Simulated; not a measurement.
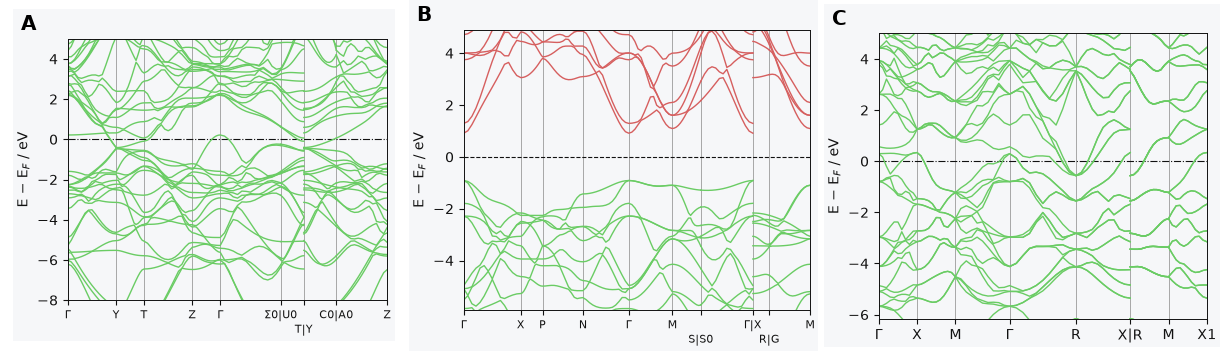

Three computed band structures (energies from the Fermi level, put mid-gap where there is a gap).

### Match each plot to its system.
1. SiAs₂, space group Pa-3 (No. 205), 12 atoms in the cell; PBE, the program
2. CrSi₆Mo₂, space group Fmmm, 9 atoms in the cell; PBE, no spin polarisation, the program
3. YAl₃N₄, space group I4/mmm, 8 atoms in the cell; PBE, the program

A is 2 (CrSi₆Mo₂: metal, path Γ–Y–T–Z–Γ–Σ0|U0–T|Y–C0|A0–Z); B is 3 (YAl₃N₄: gap 1.8 eV, path Γ–X–P–N–Γ–M–S|S0–Γ|X–R|G–M); C is 1 (SiAs₂: metal, path Γ–X–M–Γ–R–X|R–M–X1).

Time and hardware: 3 timed runs behind this (PBE single point) took 83 s to 2 min of wall time each, on 1 to 4 threads of AMD EPYC 9R45 (Zen 5) or Intel Xeon at 2.7 GHz. Shared hosts; development build.
